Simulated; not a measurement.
Ir₂P: single-point calculation

- system: Ir₂P (3 atoms in the cell)
- method: DFT PBEsol, scalar-relativistic, plane waves, PAW, no spin polarisation

The structure derives from an entry of the Crystallography Open Database. It belongs to a series of runs on one base structure; here: volume 13.755 Å³/atom.

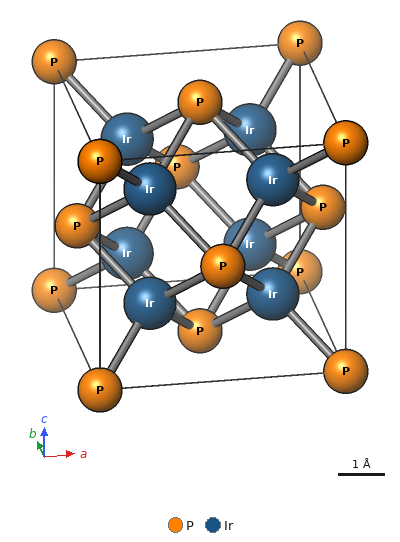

**Figure 1.** The structure as given in the input (ball-and-stick view of the cell 4 times as large as that of the calculation, set on its symmetry axes, seen at an oblique angle). An atom can appear more than once, as a periodic image. Near neighbours in the periodic cell (some may lie outside the picture): P has 8 Ir at 2.38 Å; Ir has 4 P at 2.38 Å.

## Input file
```yaml
crystal:
  lattice:
    - [0.0, 2.7427571419, 2.7427571419]
    - [2.7427571419, 0.0, 2.7427571419]
    - [2.7427571419, 2.7427571419, 0.0]
  atoms:
    - { symbol: P, position: [0.0, 0.0, 0.0] }
    - { symbol: Ir, position: [0.25, 0.25, 0.25] }
    - { symbol: Ir, position: [0.75, 0.75, 0.75] }
basis:
  ecutwfc: 420
  ecutrho_ratio: 4
kpoints:
  mp_grid: { grid: [10, 10, 10] }
hamiltonian:
  xc: pbesol
scf:
  occupations: { method: gaussian, width: 0.05 }
output:
  forces: true
  stress: true
  eigenvalues: true
```

Hardware: 4 threads of AMD EPYC (Zen 3), 32 GiB of memory available, shared host.

Launched with:
```bash
dft run input.yaml --threads 4 --pin off --max-ram 7168MiB --backend cpu --events-out ev --progress --plain --runs-dir out
```

## Log
```
Engine: dft, x86_64-unknown-linux-gnu
Pseudopotentials: kind: paw
Pseudopotential: P, paw, valence charge 5, recommended cutoff 420 eV (normal), P.paw
Pseudopotential: Ir, paw, valence charge 17, recommended cutoff 420 eV (normal), Ir.paw
Functional definition: PBEsol
  exchange = pbesol_x
  correlation = pbesol_c
Crystal: 3 atoms, lattice volume = 41.266 Å³
Basis set: ecut = 420 eV, 869 PW (Γ), exchange–correlation on 54×54×54 points (8 copies of the dense FFT grid, shifted against one another)
Bands: 24, of which v1, the nominal top of the filled ones, is band 20 counted from 1 (19 counted from 0)
Symmetry: 48 space group operations
Space group: Fm-3m (ITA 225), of the structure as read, at distance tolerance 3.5e-5 Å
k-points: 47 of 1000
Non-local potential: P, projectors of the file, l = 0: 2, l = 1: 2, l = 2: 2
Non-local potential: Ir, projectors of the file, l = 0: 3, l = 1: 2, l = 2: 2, l = 3: 1
PAW form: soft (Blöchl's): semilocal exchange-correlation on the pseudo side does not see the compensation charge
PAW frozen core: P, regenerated for the run's functional, and the local potential with it (the file was generated under x = pbe(κ = 0.804, μ = 0.2195149727645171), c = pbe(β = 0.06672455060314922))
PAW frozen core: Ir, regenerated for the run's functional, and the local potential with it (the file was generated under x = pbe(κ = 0.804, μ = 0.2195149727645171), c = pbe(β = 0.06672455060314922))
PAW one-centre angular grid: P, 110 points (default); XC on 64 Gauss nodes
PAW one-centre angular grid: Ir, 590 points (default); XC on 64 Gauss nodes
Initial density: superposition of atomic densities (neutral atoms: chi_scale 0, normalization atom), corrected by the library's trained network
Initial wavefunctions: pseudopotential atomic-orbital guess
Functional: x = pbesol(κ = 0.804, μ = 0.12345679012345678), c = pbesol(β = 0.046)
SCF iter   1: F=—  HF=-24339.396478 eV  |F-HF|=—  |Δ(HF+E_count)|=         —  Δρ=4.43e-3  dr2=3.81e-3  ethr=1.77e-3  ⟨swp⟩=5.7  Hψ=4904  notcnv=0
preconditioner: auto → none  [insulator: Δε(μ)=0.112 eV  Ē_g=8.857 eV  σ=0.050 eV  W_gap=0.88  n_scr=14 (ndim 8)  ℏωp=27.7 eV  f_vac=0.002  D(μ)=0.19/eV (n_scr^D=0)  ε∞_Penn≈10.8]
SCF iter   2: F=—  HF=-24339.395722 eV  |F-HF|=—  |Δ(HF+E_count)|=   7.57e-4  Δρ=2.05e-3  dr2=3.77e-4  ethr=9.76e-6  ⟨swp⟩=2.0  Hψ=2051  notcnv=0  defer=1
SCF iter   3: F=—  HF=-24339.395751 eV  |F-HF|=—  |Δ(HF+E_count)|=   2.89e-5  Δρ=5.01e-4  dr2=2.46e-5  ethr=9.66e-7  ⟨swp⟩=2.2  Hψ=1811  notcnv=0  defer=1
SCF iter   4: F=—  HF=-24339.395753 eV  |F-HF|=—  |Δ(HF+E_count)|=   2.21e-6  Δρ=6.23e-5  dr2=6.32e-7  ethr=6.30e-8  ⟨swp⟩=2.1  Hψ=1584  notcnv=0  defer=1
iter 5 did not close the SCF: its close was put off for the readings that it lacked (scf_convergence_deferred on its scf_iter line)
SCF iter   5: F=-24339.395753 eV  HF=-24339.395753 eV  |F-HF|=1.34e-8  |Δ(HF+E_count)|=   5.77e-8  Δρ=1.33e-5  dr2=1.87e-8  ethr=1.62e-9  ⟨swp⟩=2.6  Hψ=1904  notcnv=0  defer=1
SCF iter   6: F=-24339.395753 eV  HF=-24339.395753 eV  |F-HF|=4.37e-11  |Δ(HF+E_count)|=   1.54e-8  Δρ=9.40e-7  dr2=1.06e-10  ethr=4.79e-11  ⟨swp⟩=3.6  Hψ=4080  notcnv=0
SCF 1 converged in 6 iterations: F = -24339.395753 eV  dr2 = 1.06e-10
  greatest PAW one-centre occupation: 1.000 electrons in one spin orbital (limit 2), on the Ir atom at site 2 (counted from 0), in its partial waves of l = 0
SCF converged after 6 iterations
Free energy (F): -24339.395753 eV
Harris-Foulkes:  -24339.395753 eV  (|F-HF|=4.37e-11)
Internal energy: -24339.395527 eV  (E = F + TS)
E sigma→0 (E₀):  -24339.395640 eV
Entropy (-TS):   -0.000226 eV (-0.075 meV/atom)
Fermi energy:    21.301357 eV
--- Per-component energies (eV) ---
  E_band       = -240.757285
  E_kinetic    = 1333.749670
  E_local      = -2811.901364  (includes V_loc(G=0)·N_el)
  E_nonlocal   = 184.200892
  E_hartree    = 1099.525864
  E_xc         = -599.406355
  E_vxc        = -667.225971  (∫ρ·V_xc dr)
  E_paw        = -18732.889722  (= ΣΔE_a)
  E_vpaw       = -478.631957  (= ΣTr[D̂ρ^β])
  E_aug_tail   = 0.000123  (compensation charges beyond the density's cutoff)
  E_ewald      = -4813.251300
  E_core_change = 0.576666  (= ΣΔE_core)
  E_smearing   = -0.000226  (= −TS)
  E_closure    = 0.000000  (closes the sum)
  Σ components = -24339.395753   (vs F -24339.395753, Δ=0.00e0)
--- Forces (eV/Å), atoms counted from 1 ---
  atom   1  P     -0.00000000     0.00000000     0.00000000
  atom   2  Ir     0.00000000     0.00000000    -0.00000000
  atom   3  Ir     0.00000000     0.00000000     0.00000000
  max |Σ_I F_I| component: 6.48e-17 eV/Å
--- Stress (GPa, compression-positive) ---
        8.357791       0.000000       0.000000
        0.000000       8.357791       0.000000
       -0.000000       0.000000       8.357791
  P = ⅓ Tr σ = 8.3578 GPa (83.578 kbar)
--- Band table (eV; the first three rows and the last of 47) ---
  k-point 0: bands = ["-70.9591", "-70.8999", "-28.0268", "-28.0268", "-28.0268", "-27.7139", "-27.7139", "-27.7139", "6.5511", "13.4316", "13.4316", "13.4316", "15.0846", "15.0846", "20.7370", "20.7370", "20.7370", "21.7389", "23.0142", "23.0142", "25.8635", "25.8635", "25.8635", "26.3196"]
  k-point 1: bands = ["-70.9577", "-70.9014", "-28.0204", "-28.0195", "-28.0195", "-27.7232", "-27.7219", "-27.7219", "6.6851", "13.3806", "13.5209", "13.5209", "15.2015", "15.2015", "20.4501", "20.5543", "20.5543", "22.0767", "22.4604", "22.4604", "24.8026", "25.7567", "25.7567", "26.5349"]
  k-point 2: bands = ["-70.9534", "-70.9056", "-28.0019", "-27.9983", "-27.9983", "-27.7498", "-27.7452", "-27.7452", "7.0573", "13.2826", "13.7744", "13.7744", "15.5489", "15.5489", "19.7551", "20.0329", "20.0329", "21.3834", "21.3834", "22.6855", "23.0920", "25.7597", "25.7597", "26.9660"]
  k-point 46: bands = ["-70.9325", "-70.9264", "-28.1063", "-28.0893", "-27.9385", "-27.8167", "-27.6665", "-27.6552", "8.6756", "13.0274", "14.0042", "15.5052", "16.5996", "16.8532", "17.0201", "18.5595", "18.8944", "19.3175", "19.8940", "20.3978", "23.1917", "23.2102", "28.1696", "28.9788"]
```

## Results in brief

```csv
quantity,value
outcome,converged
space group (tolerance 0.01 Å),Fm-3m (225)
electrons treated,39
free energy,−24339.3958 eV
Fermi energy,21.301 eV
gap on the k-point mesh,none (metallic)
pressure,8.36 GPa
largest force (length of the vector),under 0.001 eV/Å
wall time,1.1 s (CPU time 3 s)
peak memory,0.41 GiB
```

## Remarks

Spin–orbit coupling is left out, which matters for Ir. The cell is under a pressure of 8.4 GPa at this level, so it is not at its equilibrium volume.
